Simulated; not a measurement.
**NaHF2: symmetry broken, then relaxed**

This session takes NaHF2 and sets out to disturb the structure and relax it again.

Program: an electronic-structure code. Level of theory: DFT LDA, scalar-relativistic, plane waves, PAW. These are calculated values, not measurements.

2 further runs of the same task are left out: 1 that didn't finish, 1 set aside as unsound or not needed.

## (1) The structure to begin with

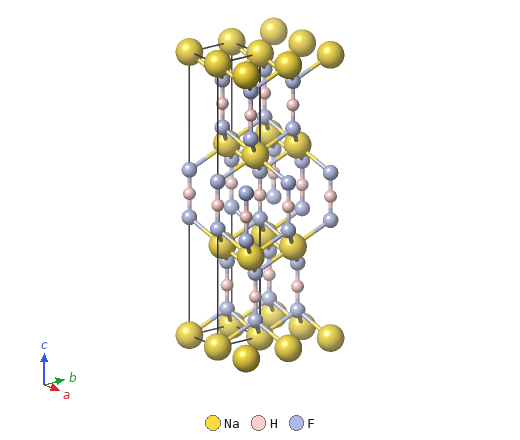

Start, viewed slightly off an axis; sodium yellow, hydrogen pink, fluorine light blue. 2×2×1 cells are drawn. Atoms on the faces are drawn again on the opposite ones. The cell drawn here is the conventional one.

As a file:

```
Na H F
1.0
     1.67305    0.96593    4.52158
    -1.67305    0.96593    4.52158
     0.00000   -1.93187    4.52158
Na H F
1 1 2
Direct
  0.00000 0.00000 0.00000
  0.50000 0.50000 0.50000
  0.41620 0.41620 0.41620
  0.58380 0.58380 0.58380
```

This cell was relaxed beforehand with the same method: volume 10.96 Å³/atom, gap on the mesh 6.90 eV.

## (2) The reference: the undisturbed cell on the scan's mesh

File input.yaml:

```yaml
crystal:
  lattice:
    - [1.6730458035, 0.965933445, 4.5215772317]
    - [-1.6730458035, 0.965933445, 4.5215772317]
    - [0.0, -1.93186689, 4.5215772317]
  atoms:
    - { symbol: Na, position: [0.0, 0.0, 0.0] }
    - { symbol: H, position: [0.5, 0.5, 0.5] }
    - { symbol: F, position: [0.4162008773, 0.4162008773, 0.4162008773] }
    - { symbol: F, position: [0.5837991227, 0.5837991227, 0.5837991227] }
basis:
  ecutwfc: 420
kpoints:
  mp_grid: { grid: [9, 9, 9] }
hamiltonian:
  xc: lda
scf:
  occupations: { method: gaussian, width: 0.05 }
output:
  forces: true
  stress: true
  eigenvalues: true
```

Started as:

```bash
$ dft run input.yaml --threads 4 --pin off --max-ram 5120MiB --backend cpu --events-out ev --progress --plain --runs-dir out
```

The program printed, shortened:

```text
Warning: RAYON_NUM_THREADS=4 ignored (pool sized by the plan → 4); use --threads N
[...]
Pseudopotentials: kind: paw
Pseudopotential: Na, paw, valence charge 9, recommended cutoff 420 eV (normal), Na.paw
Pseudopotential: H, paw, valence charge 1, recommended cutoff 420 eV (normal), H.paw
Pseudopotential: F, paw, valence charge 7, recommended cutoff 420 eV (normal), F.paw
Functional definition: SPW92
[...]
Crystal: 4 atoms, lattice volume = 43.843 Å³
Basis set: ecut = 420 eV, 855 PW (Γ), FFT grids on a1−a3, a2−a3, a3
Bands: 16, of which v1, the nominal top of the filled ones, is band 12 counted from 1 (11 counted from 0)
Symmetry: 12 space group operations
[...]
Free energy (F): -3073.303453 eV
[...]
E sigma→0 (E₀):  -3073.303453 eV
Fermi energy:    1.908849 eV
[...]
--- Forces (eV/Å), atoms counted from 1 ---
  atom   1  Na     0.00000000     0.00000000    -0.00000000
  atom   2  H     -0.00000000     0.00000000     0.00000000
  atom   3  F     -0.00000000     0.00000000     0.00077641
  atom   4  F      0.00000000     0.00000000    -0.00077641
[...]
--- Stress (GPa, compression-positive) ---
        0.009414       0.000000       0.000000
        0.000000       0.009414       0.000000
       -0.000000       0.000000      -0.015348
  P = ⅓ Tr σ = 0.0012 GPa (0.012 kbar)
--- Band table (eV; the first three rows and the last of 85) ---
  k-point 0: bands = ["-47.0752", "-21.7941", "-20.7309", "-19.5628", "-19.5628", "-19.2417", "-6.6547", "-2.0317", "-2.0317", "-1.8184", "-1.8184", "-1.7338", "5.3597", "11.7486", "13.0769", "16.1609"]
[...]
```

Run time: 1.5 s. Hardware: 4 threads of Arm Neoverse N1, shared host; peak memory 0.35 GiB.

Reference values: F = -3073.3035 eV; pressure 0.00 GPa; largest force 0.001 eV/Å; gap on the mesh 6.90 eV.

## (3) Changed: basis.precision f64, eigensolver.kind davidson

input.yaml: that of step 2 with these lines changed.

```diff
@@ -12,2 +12,3 @@
   ecutwfc: 420
+  precision: f64
 kpoints:
@@ -18,5 +19,6 @@
   occupations: { method: gaussian, width: 0.05 }
+  eigensolver: { kind: davidson }
 output:
   forces: true
+  eigenvalues: true
   stress: true
-  eigenvalues: true
```

Started as:

```bash
$ dft run input.yaml --threads 4 --pin off --max-ram 5120MiB --backend cpu --events-out ev --progress --plain --runs-dir out
```

The program printed, shortened:

```text
Warning: RAYON_NUM_THREADS=4 ignored (pool sized by the plan → 4); use --threads N
[...]
[... 5 set-up lines as earlier in the session ...]
[...]
Crystal: 4 atoms, lattice volume = 43.843 Å³
[...]
  atom   4  F      0.00000000     0.00000000    -0.00084672
[...]
--- Stress (GPa, compression-positive) ---
        0.009364       0.000000      -0.000000
        0.000000       0.009364       0.000000
        0.000000       0.000000      -0.015212
  P = ⅓ Tr σ = 0.0012 GPa (0.012 kbar)
--- Band table (eV; the first three rows and the last of 85) ---
  k-point 0: bands = ["-47.0754", "-21.7940", "-20.7309", "-19.5629", "-19.5629", "-19.2418", "-6.6547", "-2.0317", "-2.0317", "-1.8184", "-1.8184", "-1.7338", "5.3597", "11.7486", "13.0769"]
[...]
```

It took 2 s on 4 threads of Arm Neoverse N1, shared host; peak memory 0.33 GiB.

```tsv
run	ending	energy change	pressure (GPa)	gap (eV)	force (eV/Å)	cycles	time
step 2	converged	0	0.0	6.90	0.00	6	1.5 s
variant	converged	0.0 meV/atom	0.0	6.90	0.00	6	2 s
```

Energy and cycle count are those of the reference, so the change (arithmetic precision and solver) left the result and the number of cycles as they were.

## (4) Breaking the symmetry

Atom 3 moved 0.30 Å. Displacements in the unstrained cell, with the mean shift removed:

```tsv
atom	ux (Å)	uy (Å)	uz (Å)
Na1	-0.061	-0.036	0.026
H2	-0.061	-0.036	0.026
F3	0.182	0.108	-0.077
F4	-0.061	-0.036	0.026
```

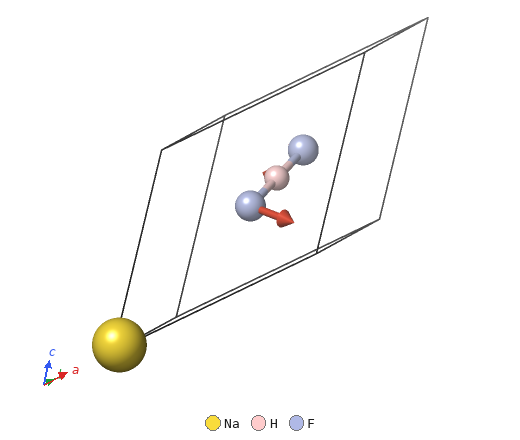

The displacements as arrows, enlarged. Each atom of the cell is drawn once.

## (5) Single point of the disturbed structure

File input.yaml:

```yaml
crystal:
  lattice:
    - [1.6730458035, 0.965933445, 4.5215772317]
    - [-1.6730458035, 0.965933445, 4.5215772317]
    - [0.0, -1.93186689, 4.5215772317]
  atoms:
    - { symbol: Na, position: [-0.0224486395, 0.0138188292, 0.0142803872] }
    - { symbol: H, position: [0.4775513605, 0.5138188292, 0.5142803872] }
    - { symbol: F, position: [0.4835467959, 0.3747443897, 0.3733597157] }
    - { symbol: F, position: [0.5613504832, 0.5976179519, 0.5980795099] }
basis:
  ecutwfc: 420
kpoints:
  mp_grid: { grid: [9, 9, 9] }
hamiltonian:
  xc: lda
scf:
  occupations: { method: gaussian, width: 0.05 }
output:
  forces: true
  stress: true
  eigenvalues: true
```

Started as:

```bash
$ dft run input.yaml --threads 4 --pin off --max-ram 5120MiB --backend cpu --events-out ev --progress --plain --runs-dir out
```

The program printed, shortened:

```text
Warning: RAYON_NUM_THREADS=4 ignored (pool sized by the plan → 4); use --threads N
[...]
[... 5 set-up lines as earlier in the session ...]
[...]
Crystal: 4 atoms, lattice volume = 43.843 Å³
[...]
  atom   4  F     -0.15600129    -0.09199968    -1.44631353
[...]
--- Stress (GPa, compression-positive) ---
        3.849803       2.304862      -3.043721
        2.304862       1.129068      -1.752688
       -3.043722      -1.752688      -7.835365
  P = ⅓ Tr σ = -0.9522 GPa (-9.522 kbar)
--- Band table (eV; the first three rows and the last of 365) ---
  k-point 0: bands = ["-46.9149", "-21.6621", "-20.7100", "-19.4039", "-19.4026", "-18.9775", "-6.3896", "-2.2145", "-2.1571", "-1.7879", "-1.6079", "-1.5900", "5.1783", "11.6681", "13.2708", "14.7551"]
[...]
```

Run time: 8.7 s. Hardware: 4 threads of Arm Neoverse N1, shared host; peak memory 0.54 GiB.

[end of part 1 of 3]
